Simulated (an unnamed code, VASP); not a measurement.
# CsH in two plane-wave programs

Aim: how closely do two programs agree when they are given the same cell, functional and k mesh? The cell comes out of the VASP series on this material, whose earlier steps may have relaxed, scaled or displaced it; both programs get it as it stands.

Program: the unnamed code. Level of theory: plane waves, with VASP 6.6.1 beside it; relaxation of cell and atoms at LDA. Results are calculated unless marked as measured.

### Step 1. The starting structure

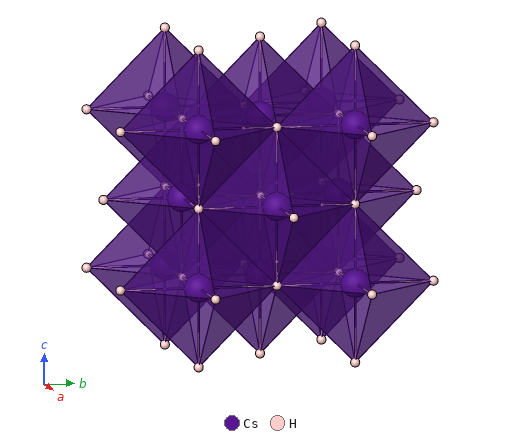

Start, viewed slightly off an axis; caesium purple, hydrogen pink. This picture shows the conventional cell, with its axes. Some periodic images of atoms are drawn too.

Coordinates:

```cif
data_structure
_symmetry_space_group_name_H-M 'Fm-3m'
_symmetry_Int_Tables_number 225
_cell_length_a 6.1061
_cell_length_b 6.1061
_cell_length_c 6.1061
_cell_angle_alpha 90.000
_cell_angle_beta 90.000
_cell_angle_gamma 90.000
_cell_volume 227.66
loop_
_atom_site_label
_atom_site_type_symbol
_atom_site_symmetry_multiplicity
_atom_site_Wyckoff_symbol
_atom_site_fract_x
_atom_site_fract_y
_atom_site_fract_z
_atom_site_occupancy
Cs1 Cs 4 a 0.00000 0.00000 0.00000 1
H1 H 4 b 0.50000 0.00000 0.00000 1
```

### Step 2. VASP: relaxation of cell and atoms, LDA

The relaxed volume is the usual yardstick between codes: its relative difference is about their pressure difference at one cell divided by the bulk modulus.

Lines of VASP's logs that name or quote its potential files are left out.

Contents of INCAR:

```
SYSTEM = CsH
PREC = Accurate
ENCUT = 450
EDIFF = 1E-06
NELM = 100
ISMEAR = 0
SIGMA = 0.03
LREAL = .FALSE.
ALGO = Normal
GGA = CA
NBANDS = 11
LORBIT = 11
LWAVE = .FALSE.
LCHARG = .FALSE.
KPAR = 4
IBRION = 2
NSW = 50
ISIF = 3
EDIFFG = -0.006
```

Contents of POSCAR:

```
CsH
1.0
    0.0000000000      3.0530456496      3.0530456496
    3.0530456496      0.0000000000      3.0530456496
    3.0530456496      3.0530456496      0.0000000000
Cs H
1 1
Direct
    0.0000000000      0.0000000000      0.0000000000
    0.5000000000      0.5000000000      0.5000000000
```

Contents of KPOINTS:

```
Automatic mesh
0
Gamma
6 6 6
0 0 0
```

Potentials, in the order of the species: Cs_sv and H (LDA family, release 64).

Run with:

```bash
mpirun -np 4 vasp_std
```

Numbers of over 12 decimals in the logs are rounded to 6 here.

What it wrote:

```text
[banner, memory and clock lines left out]
running    4 mpi-ranks, on    1 nodes
 distrk:  each k-point on    1 cores,    4 groups
 distr:  one band on    1 cores,    1 groups

 POSCAR found type information on POSCAR CsH
 POSCAR found :  2 types and       2 ions
 LDA part: xc-table for (Slater(with rela. corr.)+CA(PZ))
 , standard interpolation
 POSCAR, INCAR and KPOINTS ok, starting setup
 FFT: planning ... GRIDC
 FFT: planning ... GRID_SOFT
 FFT: planning ... GRID
 WAVECAR not read
 entering main loop
       N       E                     dE             d eps       ncg     rms          rms(c)
DAV:   1     0.403900591611E+02    0.40390E+02   -0.40421E+03   352   0.689E+02
DAV:   2    -0.304452591791E+01   -0.43435E+02   -0.41146E+02   437   0.116E+02
DAV:   3    -0.573413815327E+01   -0.26896E+01   -0.26860E+01   438   0.320E+01
DAV:   4    -0.575337545304E+01   -0.19237E-01   -0.19236E-01   373   0.309E+00
DAV:   5    -0.575345272191E+01   -0.77269E-04   -0.77268E-04   445   0.210E-01    0.364E+00
DAV:   6    -0.507143692281E+01    0.68202E+00   -0.52611E-01   384   0.325E+00    0.153E+00
DAV:   7    -0.491703278937E+01    0.15440E+00   -0.53297E-01   381   0.283E+00    0.568E-01
DAV:   8    -0.492696913811E+01   -0.99363E-02   -0.54778E-02   376   0.114E+00    0.266E-01
DAV:   9    -0.492230735365E+01    0.46618E-02   -0.87083E-03   394   0.443E-01    0.311E-02
DAV:  10    -0.492247762402E+01   -0.17027E-03   -0.18328E-03   382   0.166E-01    0.427E-02
DAV:  11    -0.492242469574E+01    0.52928E-04   -0.17050E-04   379   0.545E-02    0.582E-03
DAV:  12    -0.492242579073E+01   -0.10950E-05   -0.12068E-05   391   0.177E-02    0.108E-03
DAV:  13    -0.492242585256E+01   -0.61828E-07   -0.58345E-07   221   0.383E-03
   1 F= -.49224259E+01 E0= -.49224259E+01  d E =-.492243E+01
 curvature:   0.00 expect dE= 0.000E+00 dE for cont linesearch  0.000E+00
 trial: gam= 0.00000 g(F)=  0.110E-64 g(S)=  0.180E-04 ort = 0.000E+00 (trialstep = 0.100E+01)
 search vector abs. value=  0.180E-04
 bond charge predicted
       N       E                     dE             d eps       ncg     rms          rms(c)
DAV:   1    -0.492251048822E+01   -0.84697E-04   -0.14478E-03   361   0.198E-01    0.350E-02
DAV:   2    -0.492245519971E+01    0.55289E-04   -0.75216E-05   358   0.450E-02    0.161E-02
DAV:   3    -0.492244010255E+01    0.15097E-04   -0.54065E-05   364   0.372E-02    0.337E-03
DAV:   4    -0.492243987496E+01    0.22759E-06   -0.34637E-07   221   0.447E-03
   2 F= -.49224399E+01 E0= -.49224399E+01  d E =-.140224E-04
 trial-energy change:   -0.000014  1 .order   -0.000015   -0.000018   -0.000012
 step:   3.0617(harm=  3.0617)  dis= 0.00000  next Energy=    -4.922453 (dE=-0.276E-04)
 reached required accuracy - stopping structural energy minimisation
```

Parts of OUTCAR (step 2):

```text
ion  position               nearest neighbor table
   1  0.000  0.000  0.000-
   2  0.500  0.500  0.500-

  LATTYP: Found a face centered cubic cell.
 ALAT       =     6.1060912992

 Subroutine GETGRP returns: Found 48 space group operations
 (whereof 48 operations were pure point group operations)

The static configuration has the point symmetry O_h .

 Found     16 irreducible k-points:

   k-points           NKPTS =     16   k-points in BZ     NKDIM =     16   number of bands    NBANDS=     11

   dimension x,y,z NGX =    30 NGY =   30 NGZ =   30
   dimension x,y,z NGXF=    60 NGYF=   60 NGZF=   60

   ENCUT  =  450.0 eV  33.07 Ry    5.75 a.u.   7.47  7.47  7.47*2*pi/ulx,y,z

   NELECT =      10.0000    total number of electrons

 k-points in reciprocal lattice and weights: Automatic mesh
   0.00000000  0.00000000  0.00000000       0.005
   0.16666667  0.00000000  0.00000000       0.037
   0.33333333  0.00000000  0.00000000       0.037
   0.50000000  0.00000000  0.00000000       0.019
   0.16666667  0.16666667  0.00000000       0.028
   0.33333333  0.16666667  0.00000000       0.111
   0.50000000  0.16666667  0.00000000       0.111
  -0.33333333  0.16666667  0.00000000       0.111
  -0.16666667  0.16666667  0.00000000       0.056
[...]
-0.33333333  0.33333333  0.16666667       0.111
  -0.33333333  0.50000000  0.16666667       0.056

 average (electrostatic) potential at core
       1 -49.1726       2 -32.2651

 E-fermi :   0.9206

 k-point     1 :       0.0000    0.0000    0.0000
  band No.  band energies     occupation
      1     -20.8265      2.00000
      2      -7.1084      2.00000
      3      -7.1084      2.00000
      4      -7.1084      2.00000
      5      -1.4321      2.00000
      6       5.6702      0.00000
      7       5.6702      0.00000
      8       5.6702      0.00000
      9       6.8531      0.00000
     10       7.7434      0.00000
    ...

 k-point     2 :       0.1667    0.0000    0.0000
  band No.  band energies     occupation
      1     -20.7934      2.00000
      2      -7.4756      2.00000
      3      -7.1435      2.00000
      4      -7.1435      2.00000
      5      -0.9039      2.00000
      6       4.7819      0.00000
      7       5.8474      0.00000
      8       5.8474      0.00000
      9       6.5146      0.00000
     10       7.2515      0.00000
    ...

 k-point     3 :       0.3333    0.0000    0.0000
  band No.  band energies     occupation
      1     -20.7259      2.00000
      2      -8.0909      2.00000
      3      -7.2115      2.00000
      4      -7.2115      2.00000
      5       0.1158      2.00000
      6       3.2745      0.00000
      7       5.4659      0.00000
      8       5.4659      0.00000
      9       7.0872      0.00000
     10       8.0928      0.00000
    ...

  Total       -0.0106272     -0.0106272     -0.0106272     -0.0000000     -0.0000000      0.0000000
  in kB       -0.2994993     -0.2994993     -0.2994993     -0.0000000     -0.0000000      0.0000000
  external PRESSURE =      -0.2994993 kB  Pullay stress =       0.0000000 kB

  energy-cutoff  :      450.00
  volume of cell :       56.85
      direct lattice vectors                 reciprocal lattice vectors
    -0.000000000  3.051883418  3.051883418    -0.163833257  0.163833257  0.163833257
     3.051883418 -0.000000000  3.051883418     0.163833257 -0.163833257  0.163833257
     3.051883418  3.051883418  0.000000000     0.163833257  0.163833257 -0.163833257

 POSITION                                       TOTAL-FORCE (eV/Angst)
 -----------------------------------------------------------------------------------
      3.05188     -0.00000      3.05188        -0.000000      0.000000     -0.000000
      3.05188      3.05188      3.05188         0.000000     -0.000000      0.000000
 -----------------------------------------------------------------------------------
    total drift:                                0.000000      0.000000      0.000000

  FREE ENERGIE OF THE ION-ELECTRON SYSTEM (eV)
  ---------------------------------------------------
  free  energy   TOTEN  =        -4.9224398750 eV

  energy  without entropy=       -4.9224398750  energy(sigma->0) =       -4.92243987

 reached required accuracy - stopping structural energy minimisation

 total charge
# of ion       s       p       d       tot
------------------------------------------
    1        1.841   4.668   0.049   6.558
    2        0.478   0.001   0.000   0.478
--------------------------------------------------
tot          2.319   4.668   0.049   7.036

[... 3 further parts left out ...]
```

CONTCAR:

```
CsH
   1.00000000000000
    -0.0000000000000000    3.0518834175631611    3.0518834175631611
     3.0518834175631611   -0.0000000000000000    3.0518834175631611
     3.0518834175631611    3.0518834175631611    0.0000000000000000
  Cs              H
     1     1
Direct
     0.0000000000000000    1.0000000000000000    0.0000000000000000
     0.5000000000000000    0.5000000000000000    0.5000000000000000
```

### Step 3. The unnamed code: relaxation of cell and atoms, LDA

The unnamed code runs on its default PAW (the set named soft_2) files.

The same cell, functional (in two slightly different forms), mesh and smearing now go to the unnamed code, which takes its cutoff from its data sets.

Contents of input.yaml:

```yaml
crystal:
  lattice:
    - [0.0, 3.0530456496, 3.0530456496]
    - [3.0530456496, 0.0, 3.0530456496]
    - [3.0530456496, 3.0530456496, 0.0]
  atoms:
    - { symbol: Cs, position: [0.0, 0.0, 0.0] }
    - { symbol: H, position: [0.5, 0.5, 0.5] }
hamiltonian:
  xc: lda
  pseudopotentials: { kind: paw }
kpoints:
  mp_grid: { grid: [6, 6, 6] }
scf:
  occupations: { method: gaussian, width: 0.03 }
relax:
  f_tol: 0.01
  max_steps: 60
  cell: { stress_tol: 0.05 }
output:
  forces: true
  stress: true
```

Run with:

```bash
dft run input.yaml --threads 4 --pin off --max-ram 9216MiB --backend cpu --events-out ev --progress --plain --runs-dir out
```

What it wrote:

```text
Engine: dft, aarch64-unknown-linux-gnu
Pseudopotentials: kind: paw
Pseudopotential: Cs, paw, valence charge 9, recommended cutoff 420 eV (normal), Cs.paw
Pseudopotential: H, paw, valence charge 1, recommended cutoff 420 eV (normal), H.paw
Functional definition: SPW92
  exchange = slater_x
  correlation = pw_c
Crystal: 2 atoms, lattice volume = 56.915 Å³
Basis set: ecut = 420 eV, 1139 PW (Γ)
Bands: 9, of which v1, the nominal top of the filled ones, is band 5 counted from 1 (4 counted from 0)
Symmetry: 48 space group operations
Space group: Fm-3m (ITA 225), of the structure as read, at distance tolerance 3.8e-5 Å
k-points: 16 of 216
Non-local potential: Cs, projectors of the file, l = 0: 3, l = 1: 2, l = 2: 2, l = 3: 2
Non-local potential: H, projectors of the file, l = 0: 2, l = 1: 1
PAW form: soft (Blöchl's): semilocal exchange-correlation on the pseudo side does not see the compensation charge
PAW frozen core: Cs, regenerated for the run's functional, and the local potential with it (the file was generated under x = pbe(κ = 0.804, μ = 0.219515), c = pbe(β = 0.066725))
PAW one-centre angular grid: Cs, 194 points (default); XC on 64 Gauss nodes
PAW one-centre angular grid: H, 110 points (default); XC on 64 Gauss nodes
Initial density: superposition of atomic densities (neutral atoms: chi_scale 0, normalization atom), corrected by the library's trained network
Initial wavefunctions: pseudopotential atomic-orbital guess
Functional: x = slater, c = lda
SCF iter   1: F=—  HF=-5520.939492 eV  |F-HF|=—  |Δ(HF+E_count)|=         —  Δρ=8.07e-3  dr2=3.76e-2  ethr=1.77e-3  ⟨swp⟩=6.4  Hψ=1200  notcnv=0
preconditioner: auto → none  [insulator: Δε(μ)=1.552 eV  Ē_g=11.402 eV  σ=0.030 eV  W_gap=1.00  n_scr=8 (ndim 8)  ℏωp=13.9 eV  f_vac=0.009  D(μ)=0.00/eV (n_scr^D=0)  ε∞_Penn≈2.5]
SCF iter   2: F=—  HF=-5520.926719 eV  |F-HF|=—  |Δ(HF+E_count)|=   1.28e-2  Δρ=1.79e-3  dr2=1.51e-3  ethr=3.76e-4  ⟨swp⟩=2.0  Hψ=328  notcnv=0
SCF iter   3: F=—  HF=-5520.926339 eV  |F-HF|=—  |Δ(HF+E_count)|=   3.80e-4  Δρ=5.67e-4  dr2=1.25e-4  ethr=1.51e-5  ⟨swp⟩=1.3  Hψ=149  notcnv=0
SCF iter   4: F=—  HF=-5520.926313 eV  |F-HF|=—  |Δ(HF+E_count)|=   2.65e-5  Δρ=7.53e-5  dr2=1.56e-6  ethr=1.25e-6  ⟨swp⟩=1.4  Hψ=167  notcnv=0
SCF iter   5: F=—  HF=-5520.926313 eV  |F-HF|=—  |Δ(HF+E_count)|=   7.65e-8  Δρ=3.37e-6  dr2=4.83e-9  ethr=1.56e-8  ⟨swp⟩=2.5  Hψ=217  notcnv=0
SCF iter   6: F=-5520.926313 eV  HF=-5520.926313 eV  |F-HF|=1.03e-10  |Δ(HF+E_count)|=   1.02e-9  Δρ=1.09e-6  dr2=3.42e-10  ethr=4.83e-11  ⟨swp⟩=2.1  Hψ=483  notcnv=0
SCF 1 converged in 6 iterations: F = -5520.926313 eV  dr2 = 3.42e-10
  greatest PAW one-centre occupation: 0.929 electrons in one spin orbital (limit 2), on the Cs atom at site 0 (counted from 0), in its partial waves of l = 0
relax step   1: F+E_penalty+E_count = -5520.92631302 eV  Δ(F+E_penalty+E_count) = +0.000e0 eV  max|allowed force component| = 3.648e-30 eV/Å  Δτ_max = 0.0000 Å  P = -0.050 GPa  Ω = 56.915 Å³  (6 SCF iters, dr2 threshold 1.00e-7 eV, accepted)
[...]
relax step   2: F+E_penalty+E_count = -5520.92636580 eV  Δ(F+E_penalty+E_count) = -5.278e-5 eV  max|allowed force component| = 3.451e-31 eV/Å  Δτ_max = 0.0000 Å  P = -0.022 GPa  Ω = 56.780 Å³  energy of the carried Pulay correction = +2.227e-5 eV  (4 SCF iters, dr2 threshold 6.34e-9 eV, accepted)
[...]
relax step   3: F+E_penalty+E_count = -5520.92634943 eV  Δ(F+E_penalty+E_count) = +1.638e-5 eV  max|allowed force component| = 4.766e-31 eV/Å  Δτ_max = 0.0000 Å  P = -0.022 GPa  Ω = 56.780 Å³  stress off target by 2.22e-2 GPa  SCF on the basis re-selected at this cell (its energy is not comparable with the rows above)  (4 SCF iters)
basis re-selected at this cell: Δ(F+E_penalty+E_count) = +1.638e-5 eV, ΔP = -0.000 GPa vs the last step (what re-selecting the basis moved, of the pressure what is left beyond the Pulay correction that the steps carried, after the strain that the cell walked since its last selection, with what the two solves' SCF thresholds leave and, on support functions, any second-order correction that the steps lacked; it is no m [...]
SCF converged after 4 iterations
Free energy (F): -5520.926349 eV
Harris-Foulkes:  -5520.926349 eV  (|F-HF|=4.55e-12)
Internal energy: -5520.926349 eV  (E = F + TS)
E sigma→0 (E₀):  -5520.926349 eV
Fermi energy:    5.107642 eV
--- Per-component energies (eV) ---
  E_band       = -52.478542
  E_kinetic    = 155.795152
  E_local      = -237.727525  (includes V_loc(G=0)·N_el)
  E_nonlocal   = 33.858687
  E_hartree    = 78.875393
  E_xc         = -181.886125
  E_vxc        = -138.461690  (∫ρ·V_xc dr)
  E_paw        = -4903.311842  (= ΣΔE_a)
  E_vpaw       = -23.692901  (= ΣTr[D̂ρ^β])
  E_aug_tail   = -0.001063  (compensation charges beyond the density's cutoff)
  E_ewald      = -466.799582
  E_core_change = 0.270556  (= ΣΔE_core)
  E_smearing   = -0.000000  (= −TS)
  E_closure    = -0.000000  (closes the sum)
  Σ components = -5520.926349   (vs F -5520.926349, Δ=0.00e0)
--- Forces (eV/Å), atoms counted from 1 ---
  atom   1  Cs     0.00000000     0.00000000     0.00000000
  atom   2  H      0.00000000    -0.00000000    -0.00000000
  max |Σ_I F_I| component: 8.87e-31 eV/Å
--- Stress (GPa, compression-positive) ---
       -0.022203      -0.000000      -0.000000
       -0.000000      -0.022203       0.000000
       -0.000000       0.000000      -0.022203
  P = ⅓ Tr σ = -0.0222 GPa (-0.222 kbar)
--- Relaxed structure (2 steps of the walk, 2 accepted, 1 SCFs on fresh bases) ---
  F+E_penalty+E_count = -5520.92634943 eV   max|allowed force component| = 4.766e-31 eV/Å   (the final SCF, on the basis selected at the relaxed cell)
  cell:  # Å, volume = 56.7802 Å³
    - [0, 3.050626, 3.050626]
    - [3.050626, 0, 3.050626]
    - [3.050626, 3.050626, 0]
  atoms:
    - { symbol: Cs, position: [0, 0, 0] }
    - { symbol: H, position: [0.5, 0.5, 0.5] }
```

Elapsed: 0.62 s, on 4 threads of Arm Neoverse V2, shared host; peak memory 0.3 GiB; 1.7 s of CPU time.

### Step 4. Differences

Known differences besides the PAW data sets themselves: the two LDA forms differ slightly; both relaxations stop at a tolerance, which leaves soft axes loose, and VASP keeps its plane-wave basis; the cutoff is 420 eV in the unnamed code and 450 eV in VASP; the unnamed code makes its cores anew for this functional, VASP keeps those of its LDA data sets; the unnamed code adds a Pulay correction to the stress that steers its cell, VASP none. Total energies have different zeros and are not compared.

The two programs side by side:

| quantity | unnamed code | VASP | difference |
| --- | --- | --- | --- |
| volume (Å³) | 56.78 | 56.85 | -0.12 % |
| edge a after relaxation, in the typed setting (Å) | 4.314 | 4.316 | -0.04 % |

The walks stopped with -0.02 GPa left in the unnamed code and -0.03 GPa in VASP; each walk ends within a tolerance, so the volume difference is uncertain by about these residues over the bulk modulus, most in soft cells.

### Step 5. What came out

```
difference in volume (relaxation of cell and atoms, LDA) : -0.12 %
```

The difference in volume is -0.12 % (relaxation of cell and atoms, LDA), within the 1.2 % picked in this series as the mark of a large difference, as far as the stopping tolerances let one tell. Differences of this kind measure data sets and numerical settings, not the functional's error against experiment.

[Lines on the potential files, build, host, timing and source positions are cut from VASP's logs without a mark.]

[Logs are printed without paths, hosts, clocks, repeated set-up lines and the standing remarks that a program may print on its own settings, such as how far it seeks lower states.]

[Hosts, paths, dates, database ids (printed as entryN), source tags and the programs' standing remarks are cut or masked in the printed files.]
